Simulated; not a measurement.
# The band structure of TiNCl

TiNCl, orthorhombic, space group Pmmn (No. 59), a = 3.290 Å, b = 3.976 Å and c = 7.880 Å. The plot shows bands taken from an LDA calculation by the program (a plane-wave cutoff of 420 eV and 12 × 8 × 4 k-points). Dots are the computed points. Zero is the top of the valence band.

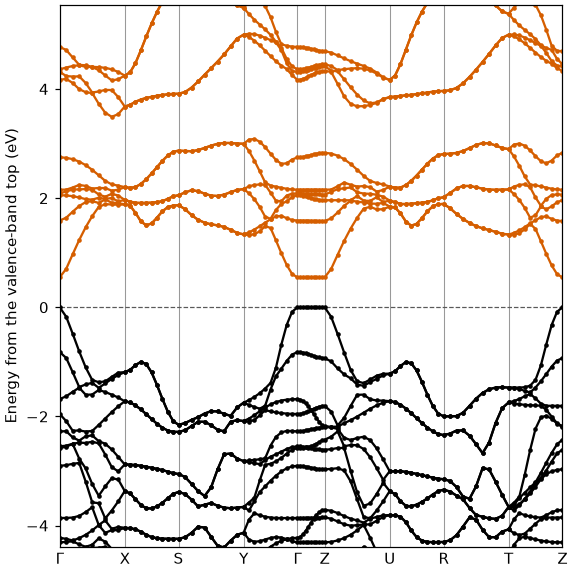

Both band edges lie at Γ and Z on this path. The smallest gap on the path, 0.55 eV, is a vertical one to within 0.01 eV. LDA as a rule gives too small a gap, so the measured one is probably larger.

Measured cost: 12 s on 4 threads of Arm Neoverse V2, shared host (SCF and bands, LDA, TiNCl, 6 atoms, k-mesh 12×8×4, cutoff 420 eV).
